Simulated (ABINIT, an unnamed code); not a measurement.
CaGaSiH (P3m1), treated twice.

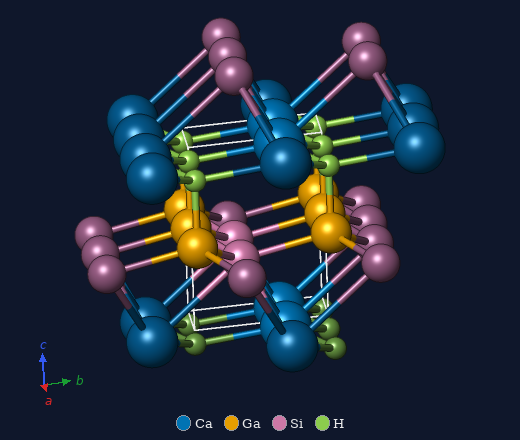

The structure (calcium blue, gallium orange, silicon pink, hydrogen green). 2×1×1 cells are drawn. Some periodic images of atoms are drawn too.

```
Ca Ga Si H
1.0
     4.09110    0.00000    0.00000
    -2.04555    3.54300    0.00000
     0.00000    0.00000    4.76280
Ca Ga Si H
1 1 1 1
Direct
  0.33333 0.66667 0.00000
  0.00000 0.00000 0.55680
  0.66667 0.33333 0.43370
  0.00000 0.00000 0.92500
```

The cell and positions come from the Crystallography Open Database and are kept as given unless a step says otherwise.

The first (ABINIT, G0W0 on LDA, norm-conserving files, 3×3×2 mesh, 63 bands, screening to 114.3 eV, Godby-Needs plasmon pole) moved the gap on the mesh from 0.31 eV to 1.10 eV.

Q: What gap does the second give (ABINIT, G0W0 on LDA, norm-conserving files, 3×3×2 mesh, 130 bands, screening to 176.9 eV, Godby-Needs plasmon pole)?

1.14 eV, that is +0.04 eV from the first. More bands and a higher cutoff deepen the correlation part, unequally for the two edges.

In the G0W0 run levels were corrected at 3 k points alone, so a gap called «on the mesh» is the least over those, and an edge elsewhere would be missed.

A denser mesh or path gives a starting gap of 0.11 eV: the GW mesh misses a band edge, so its gaps are not the fundamental one.

Measured cost of this study's runs, whether or not they are used above (ABINIT, LDA, CaGaSiH, 4 atoms, cutoff 45 Ha), all on 4 MPI ranks of Arm Neoverse V1, shared host:

| run | k-mesh | bands | screening cutoff | frequencies | wall time |
| --- | --- | --- | --- | --- | --- |
| SCF | 6×6×4 | – | – | – | 54 s |
| states at fixed density | 3×3×2 | 142 | – | – | 71 s |
| screening | 3×3×2 | 63 | 4.2 Ha | plasmon pole | 14 s |
| G0W0 self-energy | 3×3×2 | 63 | 4.2 Ha | plasmon pole | 8.3 s |
| screening | 3×3×2 | 130 | 6.5 Ha | plasmon pole | 36 s |
| G0W0 self-energy | 3×3×2 | 130 | 6.5 Ha | plasmon pole | 25 s |

Each time is that of one step. Some steps read the files of earlier runs, which need not all be listed here.

[Paths, hosts, dates, memory and timing lines, banners, echoed tables and standing remarks are left out of the program output.]

[Logs are printed without paths, hosts, clocks, repeated set-up lines and the standing remarks that a program may print on its own settings, such as how far it seeks lower states.]

[Runs of the session that timed out or met a known fault of the program may be left out.]

[Hosts, paths, dates, database ids (printed as entryN), source tags and the programs' standing remarks are cut or masked in the printed files.]

[G0W0 gaps are taken among the corrected bands and points alone; a level outside them can change the order at an edge.]

[Where the unnamed code stands beside ABINIT at settings called matched, ABINIT's density can come from a denser mesh and the files from another edition; pairs whose starting gaps differed by over 0.03 eV were left out, so agreement reads better than it is.]
